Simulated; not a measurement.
## Geometry relaxation, with input and output: Ga5As2P3 (part 1 of 2)

- system: Ga5As2P3 (10 atoms in the cell)
- method: DFT PBE, scalar-relativistic, plane waves, PAW, no spin polarisation

The structure was made by a generator, so it may or may not be a known phase.

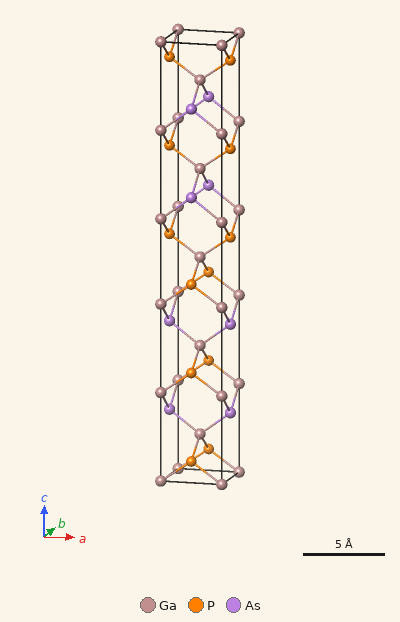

**Figure 1.** The structure as given in the input (ball-and-stick view of the cell 2 times as large as that of the calculation, set on its symmetry axes, seen slightly off an axis). Near neighbours in the crystal (not all of them lie inside the picture): Ga has 2 As at 2.46 Å and 2 P at 2.40 Å; Ga has 4 P at 2.40 Å; P has 4 Ga at 2.40 Å; As has 4 Ga at 2.46 Å.

**Results in brief**

| quantity | value |
| --- | --- |
| outcome | converged |
| space group (tolerance 0.01 Å) | I-4m2 (119) |
| electrons treated | 110 |
| free energy | −30898.3151 eV |
| Fermi energy | 7.127 eV |
| gap on the k-point mesh | 0.95 eV |
| pressure | 0.00 GPa |
| final volume | 219.52 Å³ |
| largest force (length of the vector) at the end | under 0.001 eV/Å |
| final cell | a = 14.284 Å, b = 14.284 Å, c = 14.284 Å, α = 164.07°, β = 164.07°, γ = 22.60° |
| hardware | 4 threads of Arm Neoverse V2, 24 GiB of memory available, shared host |
| wall time | 2.9 min (CPU time 11 min) |
| peak memory | 1.3 GiB |

**The input**
```yaml
crystal:
  lattice:
    - [-1.9787545102, 1.9787545102, 14.0162539537]
    - [1.9787545102, -1.9787545102, 14.0162539537]
    - [1.9787545102, 1.9787545102, -14.0162539537]
  atoms:
    - { symbol: Ga, position: [0.5970063532, 0.5970063532, 0.0] }
    - { symbol: Ga, position: [0.201435139, 0.201435139, 0.0] }
    - { symbol: Ga, position: [0.798564861, 0.798564861, 0.0] }
    - { symbol: Ga, position: [0.4029936468, 0.4029936468, 0.0] }
    - { symbol: Ga, position: [0.0, 0.0, 0.0] }
    - { symbol: P, position: [0.25, 0.75, 0.5] }
    - { symbol: P, position: [0.4514784847, 0.9514784847, 0.5] }
    - { symbol: P, position: [0.0485215153, 0.5485215153, 0.5] }
    - { symbol: As, position: [0.8507752096, 0.3507752096, 0.5] }
    - { symbol: As, position: [0.6492247904, 0.1492247904, 0.5] }
basis:
  ecutwfc: 420
kpoints:
  mp_grid: { grid: [10, 10, 10] }
hamiltonian:
  xc: pbe
scf:
  occupations: { method: fixed }
output:
  forces: true
  stress: true
  eigenvalues: true
  write_density: true
  write_potential: true
  elf: true
  volumetric_format: npy
relax:
  adjacent_minimum: "off"
  f_tol: 0.001
  max_steps: 60
  cell: { stress_tol: 0.01 }
```

Launched with:
```bash
dft run input.yaml --threads 4 --pin off --max-ram 8192MiB --backend cpu --events-out ev --progress --plain --runs-dir out
```

**Output**
```
basis.fft_grid_basis auto: the FFT boxes are laid along the combinations [[1, -1, 0], [0, 1, 0], [1, 0, 1]] of the cell's own vectors, 5.597, 14.293 and 3.958 Å long. The dense box has 40×96×27 points. Along the cell's own vectors, as sized, it would have 96×96×96, 8.53 times as many. Of the 8 symmetry operations that the crystal satisfies within crystal.symmetry.tolerance (time reversal apart; of a slab, those that keep its plane) the dense box along the cell's own vectors carries 8, and the one as laid loses 7 of those. basis.fft_grid_basis: typed keeps the cell's own vectors: state it where this run's energies or levels are differenced outside the engine with another run's, or held beside a run that keeps those vectors. Those combinations have planes normal to reciprocal vector 3, as the cell's own vectors have. Each planar average written beside output.write_density, output.write_potential has a row for each plane of the box: 27. The volumetric files lie along those combinations, not along the cell's own vectors: a cube or XSF file states them, and fields.json those of NumPy files.
Engine: dft, aarch64-unknown-linux-gnu
Pseudopotentials: kind: paw
Pseudopotential: Ga, paw, valence charge 13, recommended cutoff 420 eV (normal), Ga.paw
Pseudopotential: P, paw, valence charge 5, recommended cutoff 420 eV (normal), P.paw
Pseudopotential: As, paw, valence charge 15, recommended cutoff 420 eV (normal), As.paw
Functional definition: PBE
  parameter kappa = 0.804
  parameter beta = 0.06672455060314922
  exchange = pbe_x(kappa = kappa, mu = beta*pi^2/3)
  correlation = pbe_c(beta = beta)
Crystal: 10 atoms, lattice volume = 219.521 Å³
Basis set: ecut = 420 eV, 4307 PW (Γ), FFT grids on a1−a2, a2, a1+a3, exchange–correlation on 80×192×54 points (8 copies of the dense FFT grid, shifted against one another)
Bands: 66, of which v1, the nominal top of the filled ones, is band 55 counted from 1 (54 counted from 0)
Symmetry: 8 space group operations
Space group: I-4m2 (ITA 119), of the structure as read, at distance tolerance 6.0e-5 Å
k-points: 102 of 1000 (time reversal used)
Non-local potential: Ga, projectors of the file, l = 0: 2, l = 1: 2, l = 2: 3, l = 3: 1
Non-local potential: P, projectors of the file, l = 0: 2, l = 1: 2, l = 2: 2
Non-local potential: As, projectors of the file, l = 0: 2, l = 1: 2, l = 2: 3, l = 3: 1
PAW form: soft (Blöchl's): semilocal exchange-correlation on the pseudo side does not see the compensation charge
PAW one-centre angular grid: Ga, 590 points (default); XC on 64 Gauss nodes
PAW one-centre angular grid: P, 110 points (default); XC on 64 Gauss nodes
PAW one-centre angular grid: As, 590 points (default); XC on 64 Gauss nodes
Initial density: superposition of atomic densities (neutral atoms: chi_scale 0, normalization atom), corrected by the library's trained network
Initial wavefunctions: pseudopotential atomic-orbital guess
Functional: x = pbe(κ = 0.804, μ = 0.2195149727645171), c = pbe(β = 0.06672455060314922)
SCF iter   1: F=—  HF=-30898.323808 eV  |F-HF|=—  |Δ(HF+E_count)|=         —  Δρ=1.60e-3  dr2=9.64e-3  ethr=1.77e-3  ⟨swp⟩=5.2  Hψ=22026  notcnv=0  defer=781
preconditioner: auto → Resta (q_TF=auto, 2.432 Å⁻¹)  ε∞=3.9  [insulator: Δε(μ)=0.939 eV  Ē_g=13.924 eV  n_scr=62 (ndim 8)  ℏωp=23.8 eV  f_vac=0.042  ε∞_Penn≈3.9]
SCF iter   2: F=—  HF=-30898.314970 eV  |F-HF|=—  |Δ(HF+E_count)|=   8.84e-3  Δρ=1.03e-3  dr2=2.88e-3  ethr=8.76e-6  ⟨swp⟩=2.9  Hψ=12950  notcnv=0  defer=918
SCF iter   3: F=—  HF=-30898.314748 eV  |F-HF|=—  |Δ(HF+E_count)|=   2.22e-4  Δρ=4.59e-4  dr2=8.05e-4  ethr=2.62e-6  ⟨swp⟩=2.0  Hψ=11000  notcnv=0  defer=917
SCF iter   4: F=—  HF=-30898.314914 eV  |F-HF|=—  |Δ(HF+E_count)|=   1.66e-4  Δρ=1.80e-4  dr2=9.14e-5  ethr=7.32e-7  ⟨swp⟩=2.0  Hψ=8395  notcnv=0  defer=914
SCF iter   5: F=—  HF=-30898.315074 eV  |F-HF|=—  |Δ(HF+E_count)|=   1.61e-4  Δρ=4.41e-5  dr2=6.50e-6  ethr=8.31e-8  ⟨swp⟩=2.0  Hψ=10804  notcnv=0  defer=875
SCF iter   6: F=—  HF=-30898.315085 eV  |F-HF|=—  |Δ(HF+E_count)|=   1.04e-5  Δρ=1.41e-5  dr2=8.82e-7  ethr=5.90e-9  ⟨swp⟩=2.6  Hψ=11951  notcnv=0  defer=896
SCF iter   7: F=-30898.315085 eV  HF=-30898.315085 eV  |F-HF|=8.11e-8  |Δ(HF+E_count)|=   1.34e-7  Δρ=5.40e-6  dr2=5.51e-8  ethr=9.09e-11  ⟨swp⟩=18.5  Hψ=60037  notcnv=0
SCF 1 converged in 7 iterations: F = -30898.315085 eV  dr2 = 5.51e-8
  greatest PAW one-centre occupation: 0.999 electrons in one spin orbital (limit 2), on the As atom at site 9 (counted from 0), in its partial waves of l = 2
relax step   1: F+E_penalty+E_count = -30898.31508472 eV  Δ(F+E_penalty+E_count) = +0.000e0 eV  max|allowed force component| = 8.607e-4 eV/Å  Δτ_max = 0.0000 Å  P = +0.001 GPa  Ω = 219.521 Å³  (7 SCF iters, dr2 threshold 1.00e-7 eV, accepted)
Crystal: 10 atoms, lattice volume = 219.523 Å³
Initial density: handed on by an earlier stage of this run
Initial wavefunctions: those handed on with the density
iter 1 solved again at ethr=5.04e-9 eV; its pass at ethr=3.10e-3 eV (dr2=5.54e-6 eV) is discarded
SCF iter   1: F=—  HF=-30898.315108 eV  |F-HF|=—  |Δ(HF+E_count)|=         —  Δρ=5.44e-5  dr2=4.80e-6  ethr=5.04e-9  ⟨swp⟩=3.2  Hψ=25595  notcnv=0  defer=556
preconditioner: auto → Resta (q_TF=auto, 2.432 Å⁻¹)  ε∞=3.9  [insulator: Δε(μ)=0.946 eV  Ē_g=13.904 eV  n_scr=62 (ndim 8)  ℏωp=23.8 eV  f_vac=0.034  ε∞_Penn≈3.9]
SCF iter   2: F=—  HF=-30898.315109 eV  |F-HF|=—  |Δ(HF+E_count)|=   6.09e-7  Δρ=3.28e-5  dr2=1.85e-6  ethr=4.36e-9  ⟨swp⟩=1.0  Hψ=6206  notcnv=0  defer=556
SCF iter   3: F=—  HF=-30898.315109 eV  |F-HF|=—  |Δ(HF+E_count)|=   3.68e-7  Δρ=5.64e-6  dr2=5.98e-8  ethr=1.68e-9  ⟨swp⟩=2.0  Hψ=8783  notcnv=0  defer=556
SCF iter   4: F=—  HF=-30898.315109 eV  |F-HF|=—  |Δ(HF+E_count)|=   4.20e-8  Δρ=2.24e-6  dr2=5.89e-9  ethr=5.43e-11  ⟨swp⟩=2.1  Hψ=11848  notcnv=0  defer=556
SCF iter   5: F=-30898.315109 eV  HF=-30898.315109 eV  |F-HF|=3.49e-10  |Δ(HF+E_count)|=   9.46e-9  Δρ=6.95e-7  dr2=1.65e-9  ethr=4.04e-12  ⟨swp⟩=13.9  Hψ=48340  notcnv=0
SCF 2 converged in 5 iterations: F = -30898.315109 eV  dr2 = 1.65e-9
relax step   2: F+E_penalty+E_count = -30898.31510909 eV  Δ(F+E_penalty+E_count) = -2.437e-5 eV  max|allowed force component| = 3.033e-4 eV/Å  Δτ_max = 0.0000 Å  P = +0.001 GPa  Ω = 219.523 Å³  energy of the carried Pulay correction = -4.397e-7 eV  (5 SCF iters, dr2 threshold 4.45e-9 eV, accepted)
Crystal: 10 atoms, lattice volume = 219.524 Å³
iter 1 solved again at ethr=3.62e-10 eV; its pass at ethr=3.10e-3 eV (dr2=3.98e-7 eV) is discarded
SCF iter   1: F=—  HF=-30898.315112 eV  |F-HF|=—  |Δ(HF+E_count)|=         —  Δρ=1.48e-5  dr2=3.44e-7  ethr=3.62e-10  ⟨swp⟩=3.2  Hψ=25571  notcnv=0  defer=13
preconditioner: auto → Resta (q_TF=auto, 2.432 Å⁻¹)  ε∞=3.9  [insulator: Δε(μ)=0.946 eV  Ē_g=13.903 eV  n_scr=62 (ndim 8)  ℏωp=23.8 eV  f_vac=0.034  ε∞_Penn≈3.9]
SCF iter   2: F=—  HF=-30898.315113 eV  |F-HF|=—  |Δ(HF+E_count)|=   3.17e-7  Δρ=8.85e-6  dr2=1.30e-7  ethr=3.12e-10  ⟨swp⟩=1.0  Hψ=6207  notcnv=0  defer=13
SCF iter   3: F=—  HF=-30898.315113 eV  |F-HF|=—  |Δ(HF+E_count)|=   1.73e-8  Δρ=1.01e-6  dr2=8.72e-9  ethr=1.18e-10  ⟨swp⟩=2.0  Hψ=8175  notcnv=0  defer=13
SCF iter   4: F=-30898.315113 eV  HF=-30898.315113 eV  |F-HF|=4.07e-10  |Δ(HF+E_count)|=   1.20e-9  Δρ=5.72e-7  dr2=3.86e-10  ethr=1.00e-12  ⟨swp⟩=10.6  Hψ=49457  notcnv=0
SCF 3 converged in 4 iterations: F = -30898.315113 eV  dr2 = 3.86e-10
  greatest PAW one-centre occupation: 0.999 electrons in one spin orbital (limit 2), on the As atom at site 8 (counted from 0), in its partial waves of l = 2
relax step   3: F+E_penalty+E_count = -30898.31511267 eV  Δ(F+E_penalty+E_count) = -3.579e-6 eV  max|allowed force component| = 2.479e-5 eV/Å  Δτ_max = 0.0000 Å  P = +0.000 GPa  Ω = 219.524 Å³  energy of the carried Pulay correction = -6.252e-7 eV  (4 SCF iters, dr2 threshold 6.53e-10 eV, accepted)
Initial wavefunctions: pseudopotential atomic-orbital guess (no wavefunctions were taken with the density)
iter 1 solved again at ethr=3.44e-7 eV; its pass at ethr=3.10e-3 eV (dr2=3.78e-4 eV) is discarded
SCF iter   1: F=—  HF=-30898.315036 eV  |F-HF|=—  |Δ(HF+E_count)|=         —  Δρ=1.96e-6  dr2=4.40e-9  ethr=3.44e-7  ⟨swp⟩=3.2  Hψ=37622  notcnv=0  defer=917
eigensolver tolerance schedule: the retry pair's looser diagonalisation over-reported the residual by 85961.09 of it (diagonalisation noise at an unbounded share of the residual, at the tolerance the schedule requests for it); recorded, not acted on — ethr = c·dr2/N_el stays at c = 1.0e-1
preconditioner: auto → Resta (q_TF=auto, 2.432 Å⁻¹)  ε∞=3.9  [insulator: Δε(μ)=0.946 eV  Ē_g=13.916 eV  n_scr=62 (ndim 8)  ℏωp=23.8 eV  f_vac=0.034  ε∞_Penn≈3.9]
SCF iter   2: F=—  HF=-30898.315113 eV  |F-HF|=—  |Δ(HF+E_count)|=   7.69e-5  Δρ=1.51e-6  dr2=2.93e-9  ethr=4.00e-12  ⟨swp⟩=4.2  Hψ=18809  notcnv=0  defer=864
SCF iter   3: F=—  HF=-30898.315113 eV  |F-HF|=—  |Δ(HF+E_count)|=   2.10e-9  Δρ=7.06e-7  dr2=6.18e-10  ethr=2.66e-12  ⟨swp⟩=2.0  Hψ=9329  notcnv=0  defer=864
SCF iter   4: F=—  HF=-30898.315113 eV  |F-HF|=—  |Δ(HF+E_count)|=  1.13e-10  Δρ=2.25e-7  dr2=6.36e-11  ethr=1.00e-12  ⟨swp⟩=2.0  Hψ=9783  notcnv=0  defer=864
SCF iter   5: F=-30898.315113 eV  HF=-30898.315113 eV  |F-HF|=7.28e-12  |Δ(HF+E_count)|=  2.91e-11  Δρ=2.85e-8  dr2=3.77e-12  ethr=1.00e-12  ⟨swp⟩=15.0  Hψ=43916  notcnv=0
SCF 4 converged in 5 iterations: F = -30898.315113 eV  dr2 = 3.77e-12
relax step   4: F+E_penalty+E_count = -30898.31511328 eV  Δ(F+E_penalty+E_count) = -6.093e-7 eV  max|allowed force component| = 2.463e-5 eV/Å  Δτ_max = 0.0000 Å  P = +0.000 GPa  Ω = 219.524 Å³  stress off target by 3.22e-4 GPa  SCF on the basis re-selected at this cell (its energy is not comparable with the rows above)  (5 SCF iters)
```

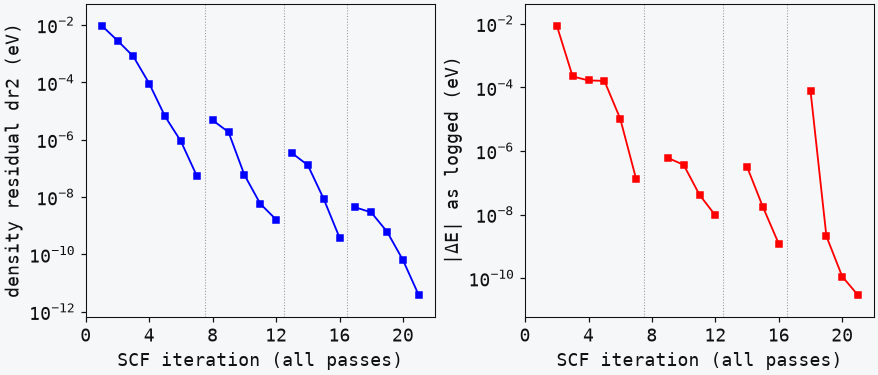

**Figure 2.** Convergence of the self-consistent field: density residual dr2 and size of the energy change against the SCF iteration. The dotted lines part the SCF passes of the relaxation: geometry steps, rejected trials and re-solves on a re-selected basis. The passes take 7, 5, 4 and 5 iterations.

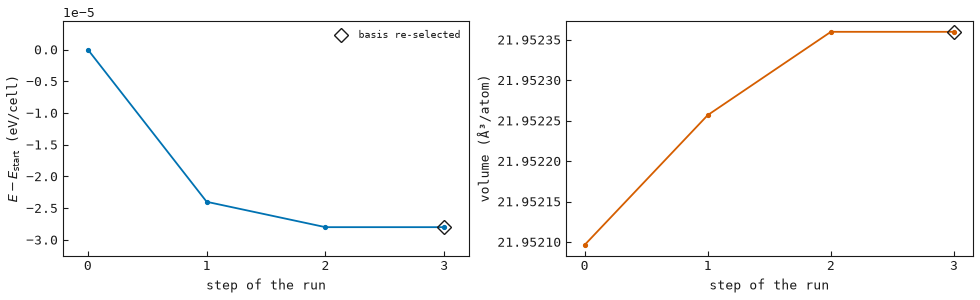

**Figure 3.** Progress of the relaxation, step by step (the first geometry is step 0 here and step 1 in the log). After 2 geometry steps the energy has fallen by next to nothing (0.0 meV per cell of the calculation). Largest force component: 0.00086 eV/Å at the start, under 0.0001 eV/Å at the end. The pressure goes from 0.00 to 0.00 GPa. The atoms keep their places relative to the cell (all moves are under 0.005 Å). The space group stays I-4m2 (No. 119). A last SCF at the same geometry on a re-selected plane-wave basis shifts the energy by next to nothing (0.0 meV per cell of the calculation).

```
basis re-selected at this cell: Δ(F+E_penalty+E_count) = -6.093e-7 eV, ΔP = +0.000 GPa vs the last step (what re-selecting the basis moved, of the pressure what is left beyond the Pulay correction that the steps carried, after the strain that the cell walked since its last selection, with what the two solves' SCF thresholds leave and, on support functions, any second-order correction that the steps lacked; it is no measure of the basis error at this ecutwfc). This SCF's stress stands 3.22e-4 GPa from its target on what of the cell is left free (relax.cell.stress_tol is 1.00e-2 GPa) and its largest allowed force component is 2.46e-5 eV/Å (relax.f_tol is 1.00e-3 eV/Å): within both
SCF converged after 5 iterations
Free energy (F): -30898.315113 eV
Harris-Foulkes:  -30898.315113 eV  (|F-HF|=7.28e-12)
Internal energy: -30898.315113 eV  (E = F + TS)
E sigma→0 (E₀):  -30898.315113 eV
Fermi energy:    7.127201 eV
```
